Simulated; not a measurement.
**Single-point calculation, with input and output: Ta4N5 (part 1 of 2)**

The run: single-point calculation of Ta4N5 (I4/m, 54 atoms in the cell). Method and program: DFT PBE, scalar-relativistic, plane waves, PAW, no spin polarisation.

The structure derives from a Materials Project entry.

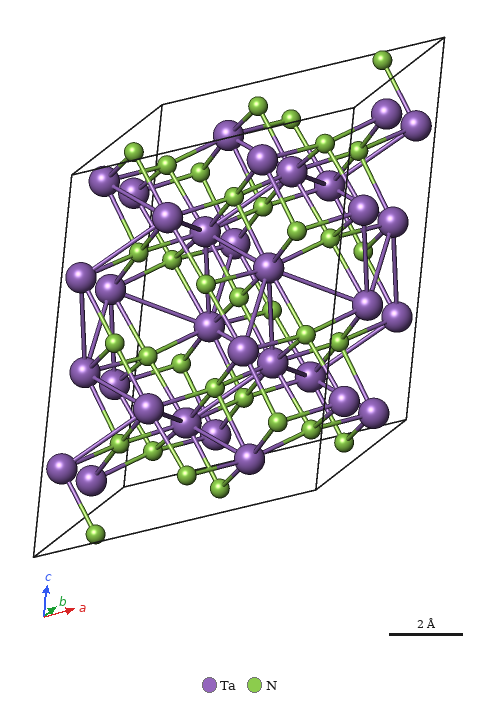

The structure as given in the input (ball-and-stick view of the cell of the calculation, seen slightly off an axis). An atom can appear more than once, as a periodic image.

## Key numbers

| quantity | value |
| --- | --- |
| outcome | converged |
| space group (tolerance 0.01 Å) | I4/m (87) |
| electrons treated | 462 |
| free energy | −249952.1340 eV |
| Fermi energy | 18.092 eV |
| gap on the k-point mesh | none (metallic) |
| largest force (length of the vector) | 0.421 eV/Å |
| hardware | 8 threads of Intel Xeon @ 2.50GHz (Skylake/Cascade Lake), 32 GiB of memory available, shared host |
| wall time | 12 s (CPU time 63 s) |
| peak memory | 3.2 GiB |

## Notes

The program warns: the structure was made exactly symmetric. Spin–orbit coupling is left out, which matters for Ta. The k-point mesh is coarse for a cell of this size, so the results may not be converged.

## Input file
```yaml
crystal:
  lattice:
    - [3.43627, -3.43627, -6.412429]
    - [-3.436271, 3.436271, -6.412429]
    - [6.872541, 6.872541, -4.274953]
  atoms:
    - { symbol: Ta, position: [0.346591, 0.523994, 0.194123] }
    - { symbol: Ta, position: [0.346591, 0.523994, 0.694123] }
    - { symbol: Ta, position: [0.679924, 0.857327, 0.194123] }
    - { symbol: Ta, position: [0.679924, 0.857327, 0.694123] }
    - { symbol: Ta, position: [0.013258, 0.19066, 0.194123] }
    - { symbol: Ta, position: [0.013258, 0.19066, 0.694123] }
    - { symbol: Ta, position: [0.664556, 0.27631, 0.088701] }
    - { symbol: Ta, position: [0.664556, 0.27631, 0.588701] }
    - { symbol: Ta, position: [0.997889, 0.609643, 0.088701] }
    - { symbol: Ta, position: [0.997889, 0.609643, 0.588701] }
    - { symbol: Ta, position: [0.331223, 0.942976, 0.088701] }
    - { symbol: Ta, position: [0.331223, 0.942976, 0.588701] }
    - { symbol: Ta, position: [0.668777, 0.057024, 0.411299] }
    - { symbol: Ta, position: [0.668777, 0.057024, 0.911299] }
    - { symbol: Ta, position: [0.002111, 0.390357, 0.411299] }
    - { symbol: Ta, position: [0.002111, 0.390357, 0.911299] }
    - { symbol: Ta, position: [0.335444, 0.72369, 0.411299] }
    - { symbol: Ta, position: [0.335444, 0.72369, 0.911299] }
    - { symbol: Ta, position: [0.986742, 0.80934, 0.305877] }
    - { symbol: Ta, position: [0.986742, 0.80934, 0.805877] }
    - { symbol: Ta, position: [0.320076, 0.142673, 0.305877] }
    - { symbol: Ta, position: [0.320076, 0.142673, 0.805877] }
    - { symbol: Ta, position: [0.653409, 0.476006, 0.305877] }
    - { symbol: Ta, position: [0.653409, 0.476006, 0.805877] }
    - { symbol: "N", position: [0.5, 0.5, 0.0] }
    - { symbol: "N", position: [0.5, 0.5, 0.5] }
    - { symbol: "N", position: [0.833334, 0.833333, 0.0] }
    - { symbol: "N", position: [0.833334, 0.833333, 0.5] }
    - { symbol: "N", position: [0.166666, 0.166667, 0.0] }
    - { symbol: "N", position: [0.166666, 0.166667, 0.5] }
    - { symbol: "N", position: [0.164035, 0.763463, 0.108753] }
    - { symbol: "N", position: [0.164035, 0.763463, 0.608753] }
    - { symbol: "N", position: [0.497369, 0.096796, 0.108753] }
    - { symbol: "N", position: [0.497369, 0.096796, 0.608753] }
    - { symbol: "N", position: [0.830702, 0.430129, 0.108753] }
    - { symbol: "N", position: [0.830702, 0.430129, 0.608753] }
    - { symbol: "N", position: [0.508849, 0.291342, 0.299714] }
    - { symbol: "N", position: [0.508849, 0.291342, 0.799714] }
    - { symbol: "N", position: [0.842182, 0.624676, 0.299714] }
    - { symbol: "N", position: [0.842182, 0.624676, 0.799714] }
    - { symbol: "N", position: [0.175515, 0.958009, 0.299714] }
    - { symbol: "N", position: [0.175515, 0.958009, 0.799714] }
    - { symbol: "N", position: [0.824485, 0.041991, 0.200286] }
    - { symbol: "N", position: [0.824485, 0.041991, 0.700286] }
    - { symbol: "N", position: [0.157818, 0.375324, 0.200286] }
    - { symbol: "N", position: [0.157818, 0.375324, 0.700286] }
    - { symbol: "N", position: [0.491151, 0.708658, 0.200286] }
    - { symbol: "N", position: [0.491151, 0.708658, 0.700286] }
    - { symbol: "N", position: [0.169298, 0.569871, 0.391247] }
    - { symbol: "N", position: [0.169298, 0.569871, 0.891247] }
    - { symbol: "N", position: [0.502631, 0.903204, 0.391247] }
    - { symbol: "N", position: [0.502631, 0.903204, 0.891247] }
    - { symbol: "N", position: [0.835965, 0.236537, 0.391247] }
    - { symbol: "N", position: [0.835965, 0.236537, 0.891247] }
basis:
  ecutwfc: 420
  fft_grid_basis: typed
kpoints:
  mp_grid: { grid: [2, 2, 1] }
hamiltonian:
  xc: pbe
  pseudopotentials: { kind: paw }
scf:
  occupations: { method: gaussian, width: 0.05 }
output:
  forces: true
  stress: false
  eigenvalues: true
  bader: false
  write_density: true
  volumetric_format: npy
```

Run as:
```bash
dft run input.yaml --threads 8 --pin off --max-ram 16384MiB --backend cpu --events-out ev --progress --plain --runs-dir out
```

## Output
```
Warning: the atoms were moved onto the symmetric positions of the space group found under crystal.symmetry.tolerance 1.0e-5 (fractional; no operation is sought that the atoms, as they stand in a round, miss by more than twice it, and no atom is moved by as much as it), and the run uses the moved positions. Before a round's move an operation carried an atom to 1.06e-5 Å from where it should land, the largest such distance. Atom 26 (counting from 0) moved farthest, by 5.31e-6 Å; the longest move in fractions of the cell, of whichever atom, is 0.07 of the tolerance, in 1 round. To run the atoms as typed, lower crystal.symmetry.tolerance until the operations that they miss are no longer found, or set crystal.symmetry.detect: false (a key that needs symmetry detection or time reversal refuses this as the deck is read). The positions used, in the order of the run's atom list: position: [0.346591, 0.5239936666666667, 0.194123]; position: [0.346591, 0.5239936666666667, 0.694123]; position: [0.6799243333333334, 0.857327, 0.194123]; position: [0.6799243333333334, 0.857327, 0.694123]; position: [0.013257666666666649, 0.1906603333333333, 0.194123]; position: [0.013257666666666649, 0.1906603333333333, 0.694123]; position: [0.664556, 0.2763096666666666, 0.088701]; position: [0.664556, 0.2763096666666666, 0.588701]; position: [0.9978893333333334, 0.609643, 0.088701]; position: [0.9978893333333334, 0.609643, 0.588701]; position: [0.33122266666666667, 0.9429763333333333, 0.088701]; position: [0.33122266666666667, 0.9429763333333333, 0.588701]; position: [0.6687773333333333, 0.05702366666666669, 0.411299]; position: [0.6687773333333333, 0.05702366666666669, 0.911299]; position: [0.002110666666666642, 0.390357, 0.411299]; position: [0.002110666666666642, 0.390357, 0.911299]; position: [0.335444, 0.7236903333333333, 0.411299]; position: [0.335444, 0.7236903333333333, 0.911299]; position: [0.9867423333333334, 0.8093396666666667, 0.305877]; position: [0.9867423333333334, 0.8093396666666667, 0.805877]; position: [0.3200756666666667, 0.142673, 0.305877]; position: [0.3200756666666667, 0.142673, 0.805877]; position: [0.653409, 0.47600633333333336, 0.305877]; position: [0.653409, 0.47600633333333336, 0.805877]; position: [0.5, 0.5, 0.0]; position: [0.5, 0.5, 0.5]; position: [0.8333333333333334, 0.8333333333333334, 0.0]; position: [0.8333333333333334, 0.8333333333333334, 0.5]; position: [0.16666666666666666, 0.16666666666666669, 0.0]; position: [0.16666666666666666, 0.16666666666666669, 0.5]; position: [0.16403533333333334, 0.7634626666666666, 0.108753]; position: [0.16403533333333334, 0.7634626666666666, 0.608753]; position: [0.4973686666666667, 0.096796, 0.108753]; position: [0.4973686666666667, 0.096796, 0.608753]; position: [0.830702, 0.4301293333333333, 0.108753]; position: [0.830702, 0.4301293333333333, 0.608753]; position: [0.5088486666666667, 0.29134233333333337, 0.299714]; position: [0.5088486666666667, 0.29134233333333337, 0.799714]; position: [0.842182, 0.6246756666666666, 0.299714]; position: [0.842182, 0.6246756666666666, 0.799714]; position: [0.17551533333333333, 0.958009, 0.299714]; position: [0.17551533333333333, 0.958009, 0.799714]; position: [0.8244846666666668, 0.041991, 0.200286]; position: [0.8244846666666668, 0.041991, 0.700286]; position: [0.157818, 0.3753243333333333, 0.200286]; position: [0.157818, 0.3753243333333333, 0.700286]; position: [0.49115133333333333, 0.7086576666666666, 0.200286]; position: [0.49115133333333333, 0.7086576666666666, 0.700286]; position: [0.169298, 0.5698706666666666, 0.391247]; position: [0.169298, 0.5698706666666666, 0.891247]; position: [0.5026313333333333, 0.903204, 0.391247]; position: [0.5026313333333333, 0.903204, 0.891247]; position: [0.8359646666666667, 0.23653733333333335, 0.391247]; position: [0.8359646666666667, 0.23653733333333335, 0.891247];
Engine: dft, x86_64-unknown-linux-gnu
Pseudopotentials: kind: paw
Pseudopotential: Ta, paw, valence charge 13, recommended cutoff 420 eV (normal), Ta.paw
Pseudopotential: N, paw, valence charge 5, recommended cutoff 420 eV (normal), N.paw
Functional definition: PBE
  parameter kappa = 0.804
  parameter beta = 0.06672455060314922
  exchange = pbe_x(kappa = kappa, mu = beta*pi^2/3)
  correlation = pbe_c(beta = beta)
Crystal: 54 atoms, lattice volume = 605.741 Å³
Basis set: ecut = 420 eV, 11849 PW (Γ), exchange–correlation on 108×108×144 points (8 copies of the dense FFT grid, shifted against one another)
Bands: 285, of which v1, the nominal top of the filled ones, is band 231 counted from 1 (230 counted from 0)
Symmetry: 12 space group operations
Space group: I4/m (ITA 87), of the structure as read, at distance tolerance 8.5e-5 Å
k-points: 4
Non-local potential: Ta, projectors of the file, l = 0: 3, l = 1: 2, l = 2: 2, l = 3: 1
Non-local potential: N, projectors of the file, l = 0: 2, l = 1: 2, l = 2: 1
PAW form: soft (Blöchl's): semilocal exchange-correlation on the pseudo side does not see the compensation charge
PAW one-centre angular grid: Ta, 590 points (default); XC on 64 Gauss nodes
PAW one-centre angular grid: N, 110 points (default); XC on 64 Gauss nodes
Initial density: superposition of atomic densities (neutral atoms: chi_scale 0, normalization atom), corrected by the library's trained network
Initial wavefunctions: pseudopotential atomic-orbital guess
Functional: x = pbe(κ = 0.804, μ = 0.2195149727645171), c = pbe(β = 0.06672455060314922)
SCF iter   1: F=—  HF=-249952.204871 eV  |F-HF|=—  |Δ(HF+E_count)|=         —  Δρ=8.20e-3  dr2=4.01e-1  ethr=1.77e-3  ⟨swp⟩=7.0  Hψ=4352  notcnv=0  defer=69
preconditioner: auto → LDOS  [metal: Δε(μ)=0.046 eV  Ē_g=9.572 eV  σ=0.050 eV  W_gap=0.48  n_scr=190 (ndim 8)  ℏωp=24.8 eV  f_vac=0.018  D(μ)=19.04/eV (n_scr^D=134)  β→1.0]
SCF iter   2: F=—  HF=-249952.194714 eV  |F-HF|=—  |Δ(HF+E_count)|=   1.02e-2  Δρ=6.35e-3  dr2=3.10e-1  ethr=8.67e-5  ⟨swp⟩=3.0  Hψ=1881  notcnv=0  defer=193
SCF iter   3: F=—  HF=-249952.148037 eV  |F-HF|=—  |Δ(HF+E_count)|=   4.67e-2  Δρ=3.20e-3  dr2=7.71e-2  ethr=6.70e-5  ⟨swp⟩=3.0  Hψ=1516  notcnv=0  defer=137
automatic band count: iteration 3 solves 271 bands in place of 285: the levels show a gap, and the empty bands left out lie too high to hold charge; the band table lists the bands solved (type scf.n_extra_bands for more)
SCF iter   4: F=—  HF=-249952.133488 eV  |F-HF|=—  |Δ(HF+E_count)|=   1.45e-2  Δρ=7.95e-4  dr2=4.88e-3  ethr=1.67e-5  ⟨swp⟩=4.0  Hψ=2238  notcnv=0  defer=191
automatic band count: iteration 4 solves 285 bands in place of 271: the levels no longer show a gap clear of their residuals, so the SCF keeps every band
SCF iter   5: F=—  HF=-249952.132699 eV  |F-HF|=—  |Δ(HF+E_count)|=   7.89e-4  Δρ=2.35e-4  dr2=3.42e-4  ethr=1.06e-6  ⟨swp⟩=2.0  Hψ=1655  notcnv=0  defer=193
SCF iter   6: F=—  HF=-249952.132643 eV  |F-HF|=—  |Δ(HF+E_count)|=   5.68e-5  Δρ=6.31e-5  dr2=2.82e-5  ethr=7.41e-8  ⟨swp⟩=2.0  Hψ=1476  notcnv=0  defer=193
SCF iter   7: F=—  HF=-249952.133991 eV  |F-HF|=—  |Δ(HF+E_count)|=   1.35e-3  Δρ=1.87e-5  dr2=1.55e-6  ethr=6.10e-9  ⟨swp⟩=2.5  Hψ=1437  notcnv=0  defer=193
SCF iter   8: F=—  HF=-249952.133991 eV  |F-HF|=—  |Δ(HF+E_count)|=   5.18e-9  Δρ=5.01e-6  dr2=1.39e-7  ethr=3.35e-10  ⟨swp⟩=2.5  Hψ=1505  notcnv=0  defer=193
SCF iter   9: F=-249952.133991 eV  HF=-249952.133991 eV  |F-HF|=3.73e-9  |Δ(HF+E_count)|=   3.81e-9  Δρ=1.29e-6  dr2=7.88e-9  ethr=2.16e-11  ⟨swp⟩=16.8  Hψ=7348  notcnv=0
SCF 1 converged in 9 iterations: F = -249952.133991 eV  dr2 = 7.88e-9
  greatest PAW one-centre occupation: 0.999 electrons in one spin orbital (limit 2), on the Ta atom at site 17 (counted from 0), in its partial waves of l = 0
SCF converged after 9 iterations
Free energy (F): -249952.133991 eV
Harris-Foulkes:  -249952.133991 eV  (|F-HF|=3.73e-9)
Internal energy: -249952.110615 eV  (E = F + TS)
E sigma→0 (E₀):  -249952.122303 eV
Entropy (-TS):   -0.023376 eV (-0.433 meV/atom)
Fermi energy:    18.092252 eV
--- Per-component energies (eV) ---
  E_band       = -2133.983791
  E_kinetic    = 12754.019691
  E_local      = -19543.244930  (includes V_loc(G=0)·N_el)
  E_nonlocal   = 1711.339286
  E_hartree    = 6731.899676
  E_xc         = -7071.210366
  E_vxc        = -7223.554007  (∫ρ·V_xc dr)
  E_paw        = -205344.160913  (= ΣΔE_a)
  E_vpaw       = -3296.350099  (= ΣTr[D̂ρ^β])
  E_aug_tail   = 0.006853  (compensation charges beyond the density's cutoff)
  E_ewald      = -39190.759912
  E_smearing   = -0.023376  (= −TS)
  E_closure    = 0.000000  (closes the sum)
  Σ components = -249952.133991   (vs F -249952.133991, Δ=0.00e0)
--- Forces (eV/Å), atoms counted from 1 ---
  atom   1  Ta    -0.30119134     0.29059785     0.04072820
  atom   2  Ta    -0.30119134     0.29059785     0.04072820
  atom   3  Ta    -0.30119134     0.29059785     0.04072820
  atom   4  Ta    -0.30119134     0.29059785     0.04072820
  atom   5  Ta    -0.30119134     0.29059785     0.04072820
  atom   6  Ta    -0.30119134     0.29059785     0.04072820
  atom   7  Ta    -0.00698414    -0.07269482     0.01197610
  atom   8  Ta    -0.00698414    -0.07269482     0.01197610
  atom   9  Ta    -0.00698414    -0.07269482     0.01197610
  atom  10  Ta    -0.00698414    -0.07269482     0.01197610
  atom  11  Ta    -0.00698414    -0.07269482     0.01197610
  atom  12  Ta    -0.00698414    -0.07269482     0.01197610
  atom  13  Ta     0.00698414     0.07269482    -0.01197610
  atom  14  Ta     0.00698414     0.07269482    -0.01197610
  atom  15  Ta     0.00698414     0.07269482    -0.01197610
  atom  16  Ta     0.00698414     0.07269482    -0.01197610
  atom  17  Ta     0.00698414     0.07269482    -0.01197610
  atom  18  Ta     0.00698414     0.07269482    -0.01197610
  atom  19  Ta     0.30119134    -0.29059785    -0.04072820
  atom  20  Ta     0.30119134    -0.29059785    -0.04072820
  atom  21  Ta     0.30119134    -0.29059785    -0.04072820
  atom  22  Ta     0.30119134    -0.29059785    -0.04072820
  atom  23  Ta     0.30119134    -0.29059785    -0.04072820
  atom  24  Ta     0.30119134    -0.29059785    -0.04072820
  atom  25  N     -0.00000000     0.00000000    -0.00000000
  atom  26  N     -0.00000000     0.00000000     0.00000000
  atom  27  N      0.00000000     0.00000000    -0.00000000
  atom  28  N      0.00000000     0.00000000     0.00000000
  atom  29  N     -0.00000000     0.00000000     0.00000000
  atom  30  N     -0.00000000     0.00000000    -0.00000000
  atom  31  N     -0.07839565     0.10080216     0.03500953
  atom  32  N     -0.07839565     0.10080216     0.03500953
  atom  33  N     -0.07839565     0.10080216     0.03500953
  atom  34  N     -0.07839565     0.10080216     0.03500953
  atom  35  N     -0.07839565     0.10080216     0.03500953
  atom  36  N     -0.07839565     0.10080216     0.03500953
  atom  37  N     -0.07575931     0.22210659    -0.02861141
  atom  38  N     -0.07575931     0.22210659    -0.02861141
  atom  39  N     -0.07575931     0.22210659    -0.02861141
  atom  40  N     -0.07575931     0.22210659    -0.02861141
  atom  41  N     -0.07575931     0.22210659    -0.02861141
  atom  42  N     -0.07575931     0.22210659    -0.02861141
  atom  43  N      0.07575931    -0.22210659     0.02861141
  atom  44  N      0.07575931    -0.22210659     0.02861141
  atom  45  N      0.07575931    -0.22210659     0.02861141
  atom  46  N      0.07575931    -0.22210659     0.02861141
  atom  47  N      0.07575931    -0.22210659     0.02861141
  atom  48  N      0.07575931    -0.22210659     0.02861141
  atom  49  N      0.07839565    -0.10080216    -0.03500953
  atom  50  N      0.07839565    -0.10080216    -0.03500953
  atom  51  N      0.07839565    -0.10080216    -0.03500953
  atom  52  N      0.07839565    -0.10080216    -0.03500953
  atom  53  N      0.07839565    -0.10080216    -0.03500953
  atom  54  N      0.07839565    -0.10080216    -0.03500953
  max |Σ_I F_I| component: 1.67e-16 eV/Å
```
